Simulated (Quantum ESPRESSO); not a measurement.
# Vibrational spectrum of crystalline AlN

AlN (space group F4̄3m, No. 216), a = 4.333 Å. The phonons were computed with LDA in Quantum ESPRESSO by linear response on a 4 × 4 × 4 mesh of wavevectors (a plane-wave cutoff of 1252 eV and 12 × 12 × 12 k-points), at the computed lattice constants. Acoustic and optical branches have colours of their own. The density of states beside it is slightly smoothed.

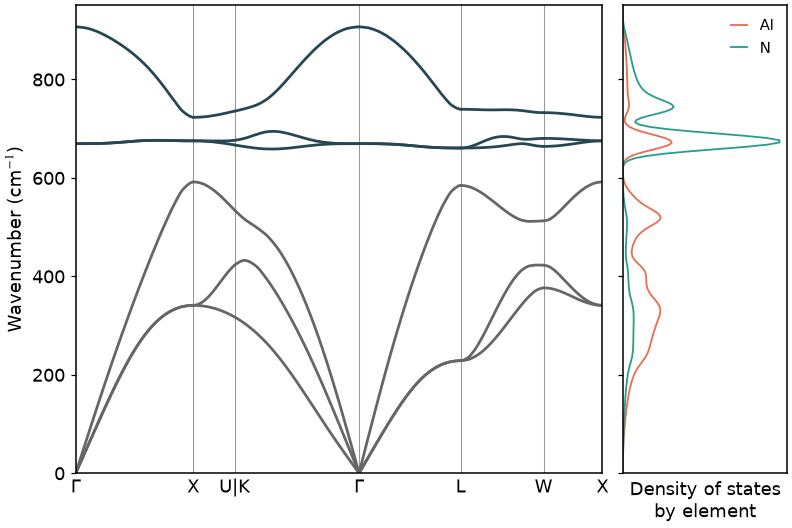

**Which of the acoustic branches coincide along a line from Γ?** Along Γ–X, for example, the two lowest branches coincide: they are the transverse acoustic pair, which reaches 341 cm⁻¹ at X.

**What do the slopes of the acoustic branches at Γ tell?** The slopes of the acoustic branches next to Γ give speeds of sound towards X of 7.0 km/s for the two transverse waves and 9.7 km/s for the longitudinal one.

**What is the widest gap in the spectrum on these lines?** It runs from 592 to 659 cm⁻¹, with three branches below it.

**What is the highest frequency on the path, in cm⁻¹ and in meV?** 907 cm⁻¹, which is 112.4 meV.

This is not the usual form of AlN, which has the space group P6₃mc.

Measured cost of this study's runs, whether or not they are used above (LDA, AlN, 2 atoms, k-mesh 12×12×12, cutoff 92 Ry), on shared hosts:

| program | run | q-mesh | hardware | wall time |
| --- | --- | --- | --- | --- |
| Quantum ESPRESSO's pw.x | SCF | – | 4 MPI ranks of Arm Neoverse V1 | 7.8 s |
| Quantum ESPRESSO's ph.x | phonons by linear response | 4×4×4 | 4 MPI ranks of Arm Neoverse V1 | 47 min |
| Quantum ESPRESSO's matdyn.x | phonon dispersion | 4×4×4 | 1 thread of Arm Neoverse V1 | 0.49 s |

Each time is that of one step. Some steps read the files of earlier runs, which need not all be listed here.

[This study's Quantum ESPRESSO runs used version 7.5.]
